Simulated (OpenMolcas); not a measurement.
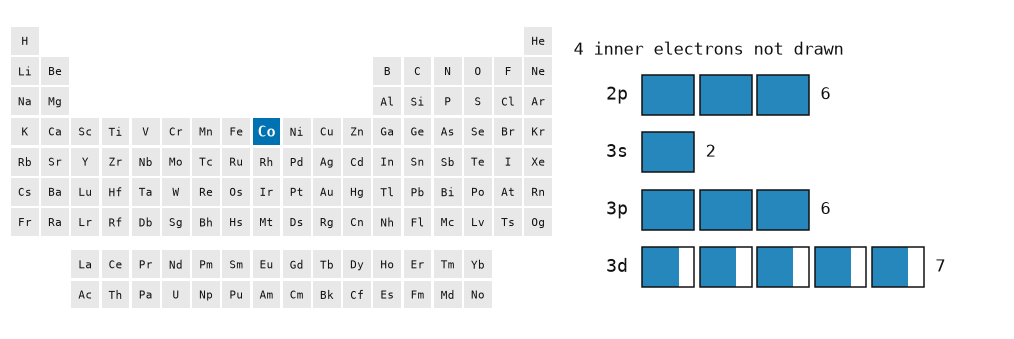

**Figure 1.** Left, the place of cobalt in the periodic table; right, the outer shells of the leading configuration of the lowest level: a box for each of the 2l + 1 orbitals, shaded by the share of the shell that is filled, with the electron count at the right.

## Co²⁺: multiconfigurational calculation

Co²⁺, among 4 point charges of −0.75 e at 1.82 Å, square (D4h), whose field is part of the energies. Computed at this level: state-averaged SS-CASPT2, IPEA shift 0.25, imaginary shift 0.1 hartree, closed shells 3s 3p correlated, active space 7 electrons in the shell 3d, basis ANO-RCC-VDZP, DKH2 scalar Hamiltonian, spin-orbit coupling by RASSI with atomic mean-field integrals (OpenMolcas).

**Input file**
```
&GATEWAY
Coord
1

Co 0.0 0.0 0.0
Basis=ANO-RCC-VDZP
Group=XYZ
NoMove
AngMom=0.0 0.0 0.0
AMFI
XField
2 Angstrom 0
1.820000 0.000000 0.000000 -0.750000
0.000000 1.820000 0.000000 -0.750000
&SEWARD
&RASSCF
FileOrb=start.orb
Symmetry=1
Spin=4
nActEl=7 0 0
Inactive=3 6
Ras2=5 0
CIRoot=10 10 1
SDav=10
CIMx=300
Iter=120 100
PrWF=0.3
OrbListing=Nothing
MaxOrb=0
>>> COPY $Project.JobIph JOB001
&RASSCF
FileOrb=start.orb
Symmetry=1
Spin=2
nActEl=7 0 0
Inactive=3 6
Ras2=5 0
CIRoot=40 40 1
SDav=40
CIMx=300
Iter=120 100
PrWF=0.3
OrbListing=Nothing
MaxOrb=0
>>> COPY $Project.JobIph JOB002
&RASSI
NrOfJobIphs=2 10 40
1 2 3 4 5 6 7 8 9 10
1 2 3 4 5 6 7 8 9 10 11 12 13 14 15 16 17 18 19 20 21 22 23 24 25 26 27
28 29 30 31 32 33 34 35 36 37 38 39 40
IphNames
JOB001
JOB002
EJob
SpinOrbit
DIPRint=1.0
SOCoupling=1000.0
Subsets=2
Property=9
'ANGMOM' 1 'ANGMOM' 2 'ANGMOM' 3 'MLTPL  1' 1 'MLTPL  1' 2 'MLTPL  1' 3
'AMFI' 1 'AMFI' 2 'AMFI' 3
SOProperty=3
'ANGMOM' 1 'ANGMOM' 2 'ANGMOM' 3
>>> COPY JOB001 $Project.JobIph
&CASPT2
Multistate=10 1 2 3 4 5 6 7 8 9 10
NoMult
Frozen=2 3
IPEA=0.25
Imaginary=0.1
MaxIter=60
WThr=0.0 0.3 0.05
PrWF=0.5
NoMix
>>> COPY JOB002 $Project.JobIph
&CASPT2
Multistate=40 1 2 3 4 5 6 7 8 9 10 11 12 13 14 15 16 17 18 19 20 21 22
23 24 25 26 27 28 29 30 31 32 33 34 35 36 37 38 39 40
NoMult
Frozen=2 3
IPEA=0.25
Imaginary=0.1
MaxIter=60
WThr=0.0 0.3 0.05
PrWF=0.5
NoMix
```

The file start.orb holds starting orbitals from an earlier step. A driver script formed the levels outside the program, from RASSI's spin-orbit matrix and the CASPT2 energies (for multi-state variants, the effective Hamiltonian), averaged over the components of each term or state. The log and the time are those of the CASPT2 step.

Launched with:
```bash
OMP_NUM_THREADS=1 MOLCAS_MEM=1689 MOLCAS_PROJECT=a pymolcas a.inp > a.log  # once for each step of the input, in one work folder
```

**Log (extracts)**
```
--- CASPT2 ---
Orbital specifications:
      -----------------------

      Symmetry species                           1   2
                                                ag  au
      Frozen orbitals                            2   3
      Inactive orbitals                          1   3
      Active orbitals                            5   0
      Secondary orbitals                         7  13
      Deleted orbitals                           0   0
      Number of basis functions                 15  19
Type of calculation                        SS-CASPT2
      Fock operator                              state-specific
      IPEA shift                                 0.25
      Real shift                                 0.00
      Imaginary shift                            0.10
      The input orbitals will be transformed to quasi-canonical
Reference energy:       -1392.7715560696
      E2 (Non-variational):      -0.3921970004
      Shift correction:          -0.0001466855
      E2 (Variational):          -0.3923436859
      Total energy:           -1393.1638997555
      Residual norm:              0.0000003667
      Reference weight:           0.93851
      Contributions to the CASPT2 correlation energy
      Active & Virtual Only:         -0.1632209493
      One Inactive Excited:          -0.1683410144
      Two Inactive Excited:          -0.0606350368
Reference energy:       -1392.7688880725
      E2 (Non-variational):      -0.3924996073
      Shift correction:          -0.0001453927
      E2 (Variational):          -0.3926450001
      Total energy:           -1393.1615330726
      Residual norm:              0.0000004020
      Reference weight:           0.93842
      Contributions to the CASPT2 correlation energy
      Active & Virtual Only:         -0.1634210208
      One Inactive Excited:          -0.1684445345
      Two Inactive Excited:          -0.0606340520
::    CASPT2 Root  1     Total energy:  -1393.16389976
::    CASPT2 Root  2     Total energy:  -1393.16153307
::    CASPT2 Root  3     Total energy:  -1393.16153307
::    CASPT2 Root  4     Total energy:  -1393.15477839
::    CASPT2 Root  5     Total energy:  -1393.14527997
::    CASPT2 Root  6     Total energy:  -1393.14527997
::    CASPT2 Root  7     Total energy:  -1393.13972456
::    CASPT2 Root  8     Total energy:  -1393.08923792
::    CASPT2 Root  9     Total energy:  -1393.08923792
::    CASPT2 Root 10     Total energy:  -1393.04667733
--- CASPT2 ---
Orbital specifications:
      -----------------------

      Symmetry species                           1   2
                                                ag  au
      Frozen orbitals                            2   3
      Inactive orbitals                          1   3
      Active orbitals                            5   0
      Secondary orbitals                         7  13
      Deleted orbitals                           0   0
      Number of basis functions                 15  19
Type of calculation                        SS-CASPT2
      Fock operator                              state-specific
      IPEA shift                                 0.25
      Real shift                                 0.00
      Imaginary shift                            0.10
      The input orbitals will be transformed to quasi-canonical
Reference energy:       -1392.6880129136
      E2 (Non-variational):      -0.3990411118
      Shift correction:          -0.0001503989
      E2 (Variational):          -0.3991915106
      Total energy:           -1393.0872044242
      Residual norm:              0.0000006105
      Reference weight:           0.93764
      Contributions to the CASPT2 correlation energy
      Active & Virtual Only:         -0.1656861382
      One Inactive Excited:          -0.1714783652
      Two Inactive Excited:          -0.0618766084
Reference energy:       -1392.6848038464
      E2 (Non-variational):      -0.4013134397
      Shift correction:          -0.0001456371
      E2 (Variational):          -0.4014590768
      Total energy:           -1393.0862629232
      Residual norm:              0.0000000948
      Reference weight:           0.93670
      Contributions to the CASPT2 correlation energy
      Active & Virtual Only:         -0.1665304708
      One Inactive Excited:          -0.1731945191
      Two Inactive Excited:          -0.0615884497
::    CASPT2 Root  1     Total energy:  -1393.08720442
::    CASPT2 Root  2     Total energy:  -1393.08626292
::    CASPT2 Root  3     Total energy:  -1393.08429514
::    CASPT2 Root  4     Total energy:  -1393.08429514
::    CASPT2 Root  5     Total energy:  -1393.08239910
::    CASPT2 Root  6     Total energy:  -1393.07828702
::    CASPT2 Root  7     Total energy:  -1393.07828702
::    CASPT2 Root  8     Total energy:  -1393.07698948
::    CASPT2 Root  9     Total energy:  -1393.07673003
::    CASPT2 Root 10     Total energy:  -1393.07168056
::    CASPT2 Root 11     Total energy:  -1393.07168056
::    CASPT2 Root 12     Total energy:  -1393.06834873
::    CASPT2 Root 13     Total energy:  -1393.06768398
::    CASPT2 Root 14     Total energy:  -1393.06768398
::    CASPT2 Root 15     Total energy:  -1393.06033639
::    CASPT2 Root 16     Total energy:  -1393.05171692
::    CASPT2 Root 17     Total energy:  -1393.04684650
::    CASPT2 Root 18     Total energy:  -1393.04684650
::    CASPT2 Root 19     Total energy:  -1393.04721767
::    CASPT2 Root 20     Total energy:  -1393.05229582
::    CASPT2 Root 21     Total energy:  -1393.04179136
::    CASPT2 Root 22     Total energy:  -1393.03354976
::    CASPT2 Root 23     Total energy:  -1393.03354976
::    CASPT2 Root 24     Total energy:  -1393.04437797
::    CASPT2 Root 25     Total energy:  -1393.03406827
::    CASPT2 Root 26     Total energy:  -1393.03586940
::    CASPT2 Root 27     Total energy:  -1393.04031004
::    CASPT2 Root 28     Total energy:  -1393.04031004
::    CASPT2 Root 29     Total energy:  -1392.98378315
::    CASPT2 Root 30     Total energy:  -1392.98378315
```

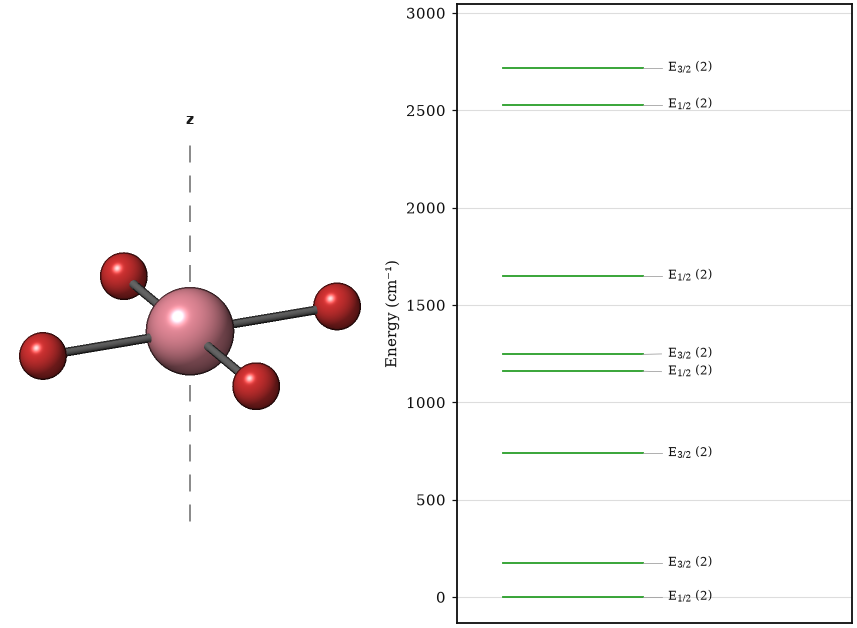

**Figure 2.** Co²⁺ (3d⁷) among 4 point charges of −0.75 e at 1.82 Å, arranged as: square (D4h), with its levels. Labels give the representation in O, Td, D4 or D3 as the site allows (double group for half-integer spin) where it could be assigned and, in brackets, the degeneracy; spin-free states, where drawn, share the zero of the spin-orbit levels. The ground level is E₁/₂, a Kramers doublet, 100 % from states of spin multiplicity 4. Its principal g values are 1.73, 6.40 and 6.40, easy-plane. The next level lies at 174 cm⁻¹ (E₃/₂).

**Results in brief**

- outcome: converged
- energy of the lowest spin-free term: −1393.16390 hartree
- energy of the lowest spin-orbit level: −1393.16658 hartree
- CASPT2 correlation energy: −0.3923 hartree
- largest spread among components of a term: 0.0 cm⁻¹
- lowest reference weight: 0.931
- hardware: 1 thread of Arm Neoverse V2, 24 GiB of memory available, shared host
- wall time: 2.7 s
- peak memory: 0.35 GiB

**Remarks**

Caveats: point charges lack covalency, field too small at true ligand charges; small active space favours high spin, ground spin may be wrong.
